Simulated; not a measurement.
**Hyperfine shifts in Li2MgMn3O8 from spin-polarised DFT**

Aim: the shifts that the unpaired electrons of Mn give to the NMR lines of 7Li, 25Mg and 17O in Li2MgMn3O8 at 320 K.

Program: an electronic-structure code. Level of theory: DFT, PBEsol+U, plane-wave PAW, default files (PAW set soft_2), collinear spin, scalar-relativistic. Results are calculated unless marked as measured.

**1. The structure**

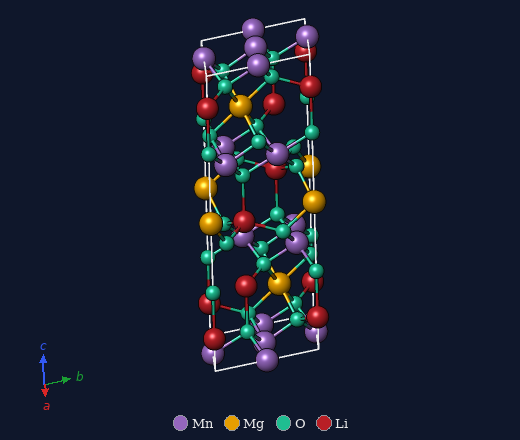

The starting structure, seen slightly off an axis (manganese purple, magnesium orange, oxygen teal, lithium red). This picture shows the conventional cell, with its axes. Some periodic images of atoms are drawn too.

Structure file:

```cif
data_structure
_symmetry_space_group_name_H-M 'P 1'
_symmetry_Int_Tables_number 1
_cell_length_a 5.9534
_cell_length_b 5.9534
_cell_length_c 5.9534
_cell_angle_alpha 58.727
_cell_angle_beta 58.727
_cell_angle_gamma 58.727
_cell_volume 144.86
loop_
_atom_site_label
_atom_site_type_symbol
_atom_site_fract_x
_atom_site_fract_y
_atom_site_fract_z
_atom_site_occupancy
Mn1 Mn 0.50000 0.00000 0.50000 1
Mn2 Mn 0.50000 0.50000 0.00000 1
Mn3 Mn 0.00000 0.50000 0.50000 1
Mg4 Mg 0.50000 0.50000 0.50000 1
O5 O 0.73476 0.73476 0.73476 1
O6 O 0.74648 0.29490 0.74648 1
O7 O 0.74648 0.74648 0.29490 1
O8 O 0.29490 0.74648 0.74648 1
O9 O 0.70510 0.25352 0.25352 1
O10 O 0.25352 0.25352 0.70510 1
O11 O 0.25352 0.70510 0.25352 1
O12 O 0.26524 0.26524 0.26524 1
Li13 Li 0.89061 0.89061 0.89061 1
Li14 Li 0.10939 0.10939 0.10939 1
```

The cell is a computed entry of the Materials Project; it need not be the form that is stable at ambient conditions. The atoms were relaxed beforehand at this level of theory at fixed cell, with all moments parallel.

**2. All moments parallel**

The hyperfine field is read from the state with all Mn moments parallel, which stands for the saturated paramagnet. A Hubbard U holds the open shell closer to the ion than the plain functional does, which changes how much spin reaches the ligands.

Input file input.yaml:

```yaml
crystal:
  lattice:
    - [2.9192023116, 1.6854022404, 4.9071480063]
    - [-2.9192023116, 1.6854022404, 4.9071480063]
    - [0.0, -3.3708044808, 4.9071480063]
  atoms:
    - { symbol: Mn, position: [0.5, 0.0, 0.5], spin: 3.0 }
    - { symbol: Mn, position: [0.5, 0.5, 0.0], spin: 3.0 }
    - { symbol: Mn, position: [0.0, 0.5, 0.5], spin: 3.0 }
    - { symbol: Mg, position: [0.5, 0.5, 0.5] }
    - { symbol: O, position: [0.7347633505, 0.7347633505, 0.7347633505] }
    - { symbol: O, position: [0.7464771118, 0.2949007186, 0.7464771118] }
    - { symbol: O, position: [0.7464771118, 0.7464771118, 0.2949007186] }
    - { symbol: O, position: [0.2949007186, 0.7464771118, 0.7464771118] }
    - { symbol: O, position: [0.7050992814, 0.2535228882, 0.2535228882] }
    - { symbol: O, position: [0.2535228882, 0.2535228882, 0.7050992814] }
    - { symbol: O, position: [0.2535228882, 0.7050992814, 0.2535228882] }
    - { symbol: O, position: [0.2652366495, 0.2652366495, 0.2652366495] }
    - { symbol: Li, position: [0.8906115139, 0.8906115139, 0.8906115139] }
    - { symbol: Li, position: [0.1093884861, 0.1093884861, 0.1093884861] }
magnetization:
  spin_polarized: true
kpoints:
  mp_grid: { grid: [4, 4, 4] }
scf:
  lower_state_search: "off"
  occupations: { method: fermi_dirac, width: 0.02 }
hamiltonian:
  xc: pbesol
  hubbard: [{ species: Mn, l: d, u_eff: 3.9 }]
output:
  efg:
    contact_densities: true
    quadrupole_moments_barn: { Mn: 0.33, Mg: 0.1994, O: -0.02558, Li: -0.0401 }
  forces: false
  write_density: true
  write_potential: true
  elf: true
  volumetric_format: npy
```

Launch:

```console
$ dft run input.yaml --threads 4 --pin off --max-ram 8192MiB --backend cpu --events-out ev --progress --plain --runs-dir out
```

Numbers of over 12 decimals in the logs are rounded to 6 here.

The log of the run:

```text
[a pick of lines, long numbers rounded; other set-up, energy and force rows are left out]
Functional definition: PBEsol
Crystal: 14 atoms, lattice volume = 144.860 Å³
Basis set: ecut = 420 eV, 2795 PW (Γ)
Symmetry: 12 space group operations
Magnetic group: BNS 166.97 (UNI 1327), of the structure as read, at distance tolerance 5.3e-5 Å
k-points: 13 of 64
Functional: x = pbesol(κ = 0.804, μ = 0.123457), c = pbesol(β = 0.046)
SCF iter   1: F=—  HF=-18416.991441 eV  |F-HF|=—  |Δ(HF+E_count)|=         —  Δρ=1.36e-1 (↑1.36e-1 ↓9.58e-2)  dr2=7.95e1  dr2_m=1.06e0  M=8.916 μB ∫|m|=9.703 μB  β_m=0.30  ethr=3.10e-3  ⟨swp⟩=6.6  Hψ=6676  notcnv=0  defer=8
preconditioner: auto → Resta (q_TF=auto, 2.602 Å⁻¹)  ε∞=6.1  [insulator: Δε(μ)=0.290 eV  Ē_g=11.692 eV  σ=0.020 eV  W_gap=0.59  n_scr=52 (ndim 8)  ℏωp=26.4 eV  f_vac=0.007  D(μ)=4.02/eV (n_scr^D=26)  ε∞_Penn≈6.1]
SCF iter   2: F=—  HF=-18411.073284 eV  |F-HF|=—  |Δ(HF+E_count)|=    5.92e0  Δρ=7.08e-2 (↑4.29e-2 ↓7.08e-2)  dr2=1.15e1  dr2_m=1.16e0  M=9.000 μB ∫|m|=10.643 μB  β_m=0.30  ethr=3.10e-3  ⟨swp⟩=3.5  Hψ=4188  notcnv=0  defer=285
SCF iter   3: F=—  HF=-18410.517118 eV  |F-HF|=—  |Δ(HF+E_count)|=   5.56e-1  Δρ=3.18e-2 (↑3.18e-2 ↓2.89e-2)  dr2=1.37e0  dr2_m=8.90e-1  M=9.000 μB ∫|m|=10.863 μB  β_m=0.36  ethr=3.10e-3  ⟨swp⟩=3.0  Hψ=3860  notcnv=0  defer=286
SCF iter   4: F=—  HF=-18411.058380 eV  |F-HF|=—  |Δ(HF+E_count)|=   5.41e-1  Δρ=2.22e-2 (↑1.65e-2 ↓2.22e-2)  dr2=8.23e-1  dr2_m=3.01e-1  M=9.000 μB ∫|m|=10.851 μB  β_m=0.58  ethr=1.26e-3  ⟨swp⟩=2.3  Hψ=2017  notcnv=0  defer=285
SCF iter   5: F=—  HF=-18411.446652 eV  |F-HF|=—  |Δ(HF+E_count)|=   3.88e-1  Δρ=4.01e-3 (↑4.01e-3 ↓2.52e-3)  dr2=6.34e-2  dr2_m=5.23e-3  M=9.000 μB ∫|m|=10.824 μB  β_m=0.79  ethr=7.55e-4  ⟨swp⟩=3.8  Hψ=3139  notcnv=0  defer=283
SCF iter   6: F=—  HF=-18411.454708 eV  |F-HF|=—  |Δ(HF+E_count)|=   8.06e-3  Δρ=1.55e-3 (↑1.45e-3 ↓1.55e-3)  dr2=1.05e-2  dr2_m=9.98e-4  M=9.000 μB ∫|m|=10.741 μB  β_m=0.90  ethr=5.82e-5  ⟨swp⟩=4.0  Hψ=3325  notcnv=0  defer=255
SCF iter   7: F=—  HF=-18411.459030 eV  |F-HF|=—  |Δ(HF+E_count)|=   4.32e-3  Δρ=1.14e-3 (↑1.13e-3 ↓1.14e-3)  dr2=7.46e-3  dr2_m=4.59e-5  M=9.000 μB ∫|m|=10.708 μB  β_m=0.81  ethr=9.59e-6  ⟨swp⟩=2.4  Hψ=2861  notcnv=0  defer=253
SCF iter   8: F=—  HF=-18411.458713 eV  |F-HF|=—  |Δ(HF+E_count)|=   3.17e-4  Δρ=4.19e-4 (↑4.19e-4 ↓3.99e-4)  dr2=8.01e-4  dr2_m=3.00e-5  M=9.000 μB ∫|m|=10.685 μB  β_m=0.72  ethr=6.85e-6  ⟨swp⟩=2.3  Hψ=2804  notcnv=0  defer=253
SCF iter   9: F=—  HF=-18411.458746 eV  |F-HF|=—  |Δ(HF+E_count)|=   3.38e-5  Δρ=2.27e-4 (↑2.27e-4 ↓1.09e-4)  dr2=9.89e-5  dr2_m=1.51e-5  M=9.000 μB ∫|m|=10.677 μB  β_m=0.86  ethr=7.35e-7  ⟨swp⟩=2.0  Hψ=2737  notcnv=0  defer=253
SCF iter  10: F=—  HF=-18411.458828 eV  |F-HF|=—  |Δ(HF+E_count)|=   8.20e-5  Δρ=1.27e-4 (↑1.27e-4 ↓7.33e-5)  dr2=5.21e-5  dr2_m=1.18e-6  M=9.000 μB ∫|m|=10.672 μB  β_m=0.93  ethr=9.08e-8  ⟨swp⟩=2.1  Hψ=2493  notcnv=0  defer=253
SCF iter  11: F=—  HF=-18411.458833 eV  |F-HF|=—  |Δ(HF+E_count)|=   4.52e-6  Δρ=1.84e-5 (↑1.58e-5 ↓1.84e-5)  dr2=1.65e-6  dr2_m=2.93e-8  M=9.000 μB ∫|m|=10.670 μB  β_m=0.96  ethr=4.78e-8  ⟨swp⟩=2.1  Hψ=2322  notcnv=0  defer=253
SCF iter  12: F=—  HF=-18411.458833 eV  |F-HF|=—  |Δ(HF+E_count)|=   6.37e-7  Δρ=6.27e-6 (↑5.46e-6 ↓6.27e-6)  dr2=1.97e-7  dr2_m=2.45e-9  M=9.000 μB ∫|m|=10.670 μB  β_m=0.98  ethr=1.51e-9  ⟨swp⟩=2.0  Hψ=2877  notcnv=0  defer=253
SCF iter  13: F=-18411.458834 eV  HF=-18411.458834 eV  |F-HF|=2.48e-8  |Δ(HF+E_count)|=   1.00e-7  Δρ=3.09e-6 (↑3.09e-6 ↓2.17e-6)  dr2=3.65e-8  dr2_m=7.81e-10  M=9.000 μB ∫|m|=10.670 μB  ethr=9.17e-11  ⟨swp⟩=10.8  Hψ=6452  notcnv=0
SCF 1 converged in 13 iterations: F = -18411.458834 eV  dr2 = 3.65e-8
SCF converged after 13 iterations
Magnetization: 9.0000 μB (59.0000 up, 50.0000 down)
Absolute magnetization: 10.6937 μB (∫|ρ↑−ρ↓|, with the PAW one-centre terms)
Per-site moments (μB) at R_I (Å): [(2.772407, 0.790867), (2.772407, 0.790867), (2.772407, 0.790867), (0.00829243, 0.856601), (-0.139951, 0.808916), (-0.057293, 0.790867), (-0.057293, 0.790867), (-0.057293, 0.790867), (-0.057293, 0.790867), (-0.057293, 0.790867), (-0.057293, 0.790867), (-0.139951, 0.808916), (0.00259888, 0.797904), (0.00259888, 0.797904)]
Free energy (F): -18411.458834 eV
Fermi energy:    7.293817 eV
--- PAW observables at the nuclei: V_zz in 10²¹ V/m², potentials from the cell's mean, atoms counted from 1 ---
  atom   1  Mn V_zz =    +5.621761   η = 0.2377   by run symmetry: allowed   C_q = +44.8581 MHz
            electrostatic potential = -3024.551121 V   contact ρ = 87597.259850 e/Å³   contact ρ_s (e/Å³): all electrons -1.609901, valence +5.447068
  atom   2  Mn V_zz =    +5.621761   η = 0.2377   by run symmetry: allowed   C_q = +44.8581 MHz
            electrostatic potential = -3024.551121 V   contact ρ = 87597.259850 e/Å³   contact ρ_s (e/Å³): all electrons -1.609901, valence +5.447068
  atom   3  Mn V_zz =    +5.621761   η = 0.2377   by run symmetry: allowed   C_q = +44.8581 MHz
            electrostatic potential = -3024.551121 V   contact ρ = 87597.259850 e/Å³   contact ρ_s (e/Å³): all electrons -1.609901, valence +5.447068
  atom   4  Mg V_zz =    -1.364755   η = 0.0000   by run symmetry: allowed   C_q = -6.5801 MHz
            electrostatic potential = -1103.423803 V   contact ρ = 7762.094804 e/Å³   contact ρ_s (e/Å³): all electrons +0.473504, valence +0.465074
  atom   5  O  V_zz =    -2.953490   η = 0.0000   by run symmetry: allowed   C_q = +1.8268 MHz
            electrostatic potential = -620.832160 V   contact ρ = 2144.830287 e/Å³   contact ρ_s (e/Å³): all electrons +0.068569, valence -0.191732
  atom   6  O  V_zz =    -8.353640   η = 0.3823   by run symmetry: allowed   C_q = +5.1669 MHz
            electrostatic potential = -621.869112 V   contact ρ = 2143.635158 e/Å³   contact ρ_s (e/Å³): all electrons +0.061642, valence -0.046028
  atom   7  O  V_zz =    -8.353640   η = 0.3823   by run symmetry: allowed   C_q = +5.1669 MHz
            electrostatic potential = -621.869112 V   contact ρ = 2143.635158 e/Å³   contact ρ_s (e/Å³): all electrons +0.061642, valence -0.046028
  atom   8  O  V_zz =    -8.353640   η = 0.3823   by run symmetry: allowed   C_q = +5.1669 MHz
            electrostatic potential = -621.869112 V   contact ρ = 2143.635158 e/Å³   contact ρ_s (e/Å³): all electrons +0.061642, valence -0.046028
  atom   9  O  V_zz =    -8.353640   η = 0.3823   by run symmetry: allowed   C_q = +5.1669 MHz
            electrostatic potential = -621.869112 V   contact ρ = 2143.635158 e/Å³   contact ρ_s (e/Å³): all electrons +0.061642, valence -0.046028
  atom  10  O  V_zz =    -8.353640   η = 0.3823   by run symmetry: allowed   C_q = +5.1669 MHz
            electrostatic potential = -621.869112 V   contact ρ = 2143.635158 e/Å³   contact ρ_s (e/Å³): all electrons +0.061642, valence -0.046028
  atom  11  O  V_zz =    -8.353640   η = 0.3823   by run symmetry: allowed   C_q = +5.1669 MHz
            electrostatic potential = -621.869112 V   contact ρ = 2143.635158 e/Å³   contact ρ_s (e/Å³): all electrons +0.061642, valence -0.046028
  atom  12  O  V_zz =    -2.953490   η = 0.0000   by run symmetry: allowed   C_q = +1.8268 MHz
            electrostatic potential = -620.832160 V   contact ρ = 2144.830287 e/Å³   contact ρ_s (e/Å³): all electrons +0.068569, valence -0.191732
  atom  13  Li V_zz =    +0.129842   η = 0.0000   by run symmetry: allowed   C_q = -0.1259 MHz
            electrostatic potential = -170.562622 V   contact ρ = 93.023086 e/Å³   contact ρ_s (e/Å³): all electrons +0.019918, valence +0.019940
  atom  14  Li V_zz =    +0.129842   η = 0.0000   by run symmetry: allowed   C_q = -0.1259 MHz
            electrostatic potential = -170.562622 V   contact ρ = 93.023086 e/Å³   contact ρ_s (e/Å³): all electrons +0.019918, valence +0.019940
--- Band table (eV; the first three rows and the last of 26) ---
  k-point 0 ↑: bands = ["-74.6311", "-74.6210", "-74.6210", "-65.1948", "-43.5781", "-43.5020", "-43.5020", "-43.4147", "-43.3975", "-43.3975", "-43.3577", "-43.3577", "-43.3399", "-35.3059", "-35.3031", "-32.1607", "-32.1607", "-32.1392", "-11.6662", "-10.4928", "-10.2894", "-9.8859", "-9.8859", "-9.7915", "-9.6292", "-9.6292", "-0.4789", "0.0929", "0.1248", "0.1248", "1.3961", "1.3961", "1.6962", "2.1370", "2.1370" [...]
  k-point 1 ↑: bands = ["-74.6296", "-74.6220", "-74.6209", "-65.1947", "-43.5673", "-43.5097", "-43.5007", "-43.4113", "-43.3964", "-43.3919", "-43.3659", "-43.3603", "-43.3445", "-35.3058", "-35.3033", "-32.1607", "-32.1607", "-32.1394", "-11.5243", "-10.6415", "-10.2557", "-9.9503", "-9.8704", "-9.7664", "-9.6686", "-9.6510", "-0.2416", "0.2864", "0.3729", "0.3783", "1.3359", "1.4448", "1.6039", "1.6396", "1.9916" [...]
  k-point 2 ↑: bands = ["-74.6273", "-74.6237", "-74.6208", "-65.1945", "-43.5509", "-43.5231", "-43.4995", "-43.4075", "-43.3923", "-43.3821", "-43.3775", "-43.3679", "-43.3482", "-35.3056", "-35.3035", "-32.1608", "-32.1607", "-32.1395", "-11.2879", "-10.8901", "-10.2065", "-10.0237", "-9.8517", "-9.7322", "-9.7169", "-9.6758", "0.1559", "0.4892", "0.8100", "0.9062", "0.9614", "0.9948", "1.1841", "1.5851", "1.9734" [...]
  k-point 12 ↓: bands = ["-71.0987", "-71.0869", "-71.0869", "-65.1875", "-40.1896", "-40.0772", "-40.0772", "-39.9315", "-39.9228", "-39.9228", "-39.8987", "-39.8987", "-39.8699", "-35.2994", "-35.2985", "-32.1536", "-32.1536", "-32.1294", "-11.5906", "-10.6629", "-10.2182", "-10.1192", "-9.8923", "-9.8923", "-9.6413", "-9.6413", "1.7902", "1.7902", "1.8610", "2.7727", "2.7727", "2.8217", "2.8217", "2.8383", "2.9996 [...]
Occupation matrices written to <dir>
```

The job ended after 9.4 s (4 threads of Arm Neoverse V1, shared host; peak memory 0.78 GiB; 35 s of CPU time).

The cell holds 9.00 μB on 3 Mn, so S = 1.50. The contact field is B = (2μ₀/3) μB ρ_s, 7.769 T for 1 e/Å³, and A_iso = γB/(2πS) sums over all ions. The valence part leaves out the polarisation of the shells that the files keep in the core (H has none; for Li and Na most or all inner electrons count as valence):

| site | atom | atoms in cell | links to Mn | field (T) | valence part (T) | A_iso (MHz) |
| --- | --- | --- | --- | --- | --- | --- |
| Li | 13 | 2 | 9 Mn through links of 120° (9) | 0.155 | 0.155 | 1.71 |
| Mg | 4 | 1 | 6 Mn through links of 96° (12) | 3.68 | 3.61 | -6.40 |
| O(1) | 5 | 2 | bonded to 3 Mn at 1.96 Å | 0.533 | -1.49 | -2.05 |
| O(2) | 6 | 6 | bonded to 2 Mn at 1.92 Å | 0.479 | -0.358 | -1.84 |

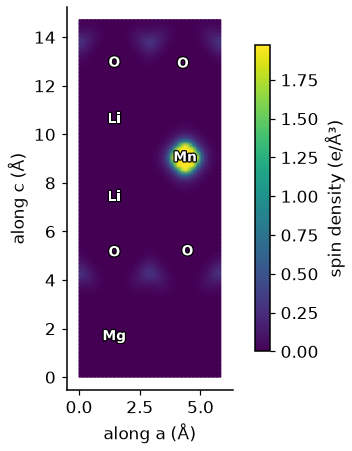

Spin density in the ac plane of the conventional cell at fractional y = 0.000, with atoms of Mn and Mg and O and Li within 0.2 Å of it. The map starts off the cell's origin, so that atoms lie inside it.

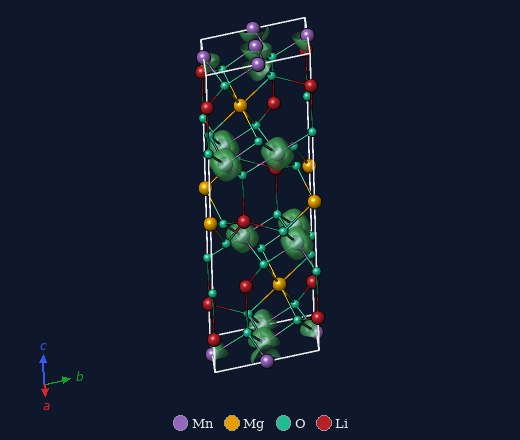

Surface of spin density = 0.42 e/Å³, which holds about 70 % of the integral of its size.

**3. One ion reversed at a time**

Above the ordering point the moments are not free: their couplings set the Weiss constant, which scales every shift. Reversing one ion measures these couplings, and shows at once how much of each shift that ion sends.

Changes to input.yaml since step 2:

```diff
@@ -6,5 +6,5 @@
   atoms:
-    - { symbol: Mn, position: [0.5, 0.0, 0.5], spin: 3.0 }
-    - { symbol: Mn, position: [0.5, 0.5, 0.0], spin: 3.0 }
-    - { symbol: Mn, position: [0.0, 0.5, 0.5], spin: 3.0 }
+    - { symbol: Mn, position: [0.5, 0.0, 0.5], spin: -2.8 }
+    - { symbol: Mn, position: [0.5, 0.5, 0.0], spin: 2.8 }
+    - { symbol: Mn, position: [0.0, 0.5, 0.5], spin: 2.8 }
     - { symbol: Mg, position: [0.5, 0.5, 0.5] }
@@ -35,5 +35 @@
   forces: false
-  write_density: true
-  write_potential: true
-  elf: true
-  volumetric_format: npy
```

The log of the run:

```text
[a pick of lines, long numbers rounded; other set-up, energy and force rows are left out]
[...]
atom   1  Mn V_zz =    +5.301579   η = 0.2349   by run symmetry: allowed   C_q = +42.3032 MHz
[...]
atom   2  Mn V_zz =    +5.492121   η = 0.2297   by run symmetry: allowed   C_q = +43.8236 MHz
[...]
atom   3  Mn V_zz =    +5.492121   η = 0.2297   by run symmetry: allowed   C_q = +43.8236 MHz
[...]
atom   4  Mg V_zz =    -1.327872   η = 0.0017   by run symmetry: allowed   C_q = -6.4023 MHz
[...]
atom   5  O  V_zz =    -3.156082   η = 0.0368   by run symmetry: allowed   C_q = +1.9521 MHz
[...]
atom   6  O  V_zz =    -8.515190   η = 0.3810   by run symmetry: allowed   C_q = +5.2668 MHz
[...]
atom   7  O  V_zz =    -8.154318   η = 0.4557   by run symmetry: allowed   C_q = +5.0436 MHz
[...]
atom   8  O  V_zz =    -8.154318   η = 0.4557   by run symmetry: allowed   C_q = +5.0436 MHz
[...]
atom   9  O  V_zz =    -8.154318   η = 0.4557   by run symmetry: allowed   C_q = +5.0436 MHz
[...]
atom  10  O  V_zz =    -8.154318   η = 0.4557   by run symmetry: allowed   C_q = +5.0436 MHz
[...]
atom  11  O  V_zz =    -8.515190   η = 0.3810   by run symmetry: allowed   C_q = +5.2668 MHz
[...]
atom  12  O  V_zz =    -3.156082   η = 0.0368   by run symmetry: allowed   C_q = +1.9521 MHz
[...]
atom  13  Li V_zz =    +0.130191   η = 0.0150   by run symmetry: allowed   C_q = -0.1262 MHz
[...]
atom  14  Li V_zz =    +0.130191   η = 0.0150   by run symmetry: allowed   C_q = -0.1262 MHz
[...]
Occupation matrices written to <dir>
```

Wall time 17 s (4 threads); peak memory 0.89 GiB; 64 s of CPU time.

The parallel state has -18411.4588 eV at zero smearing. Each flip reverses one ion with all its periodic images. It gives an energy and, by half the change of the contact field, the share of that set of ions in each shift at 320 K (ppm; atoms of one site can get unlike shares):

| atom reversed | energy (eV) | change (meV) | Li | Mg | O(1) | O(2) |
| --- | --- | --- | --- | --- | --- | --- |
| Mn1 | -18411.3457 | 113.1 | 186 | 4290 | 649 | 531 / 567 |

In mean-field theory Θ = ΔE (S + 1) / (6 S k_B): Θ = 365 K. Couplings between an ion and its own images are missing, but in this cell they lie beyond the nearest magnetic neighbours. Θ = 0 is used for the shifts.

(Continued in part 2 of 2.)

[Logs are printed without paths, hosts, clocks, repeated set-up lines and the standing remarks that a program may print on its own settings, such as how far it seeks lower states.]

[Hosts, paths, dates, database ids (printed as entryN), source tags and the programs' standing remarks are cut or masked in the printed files.]
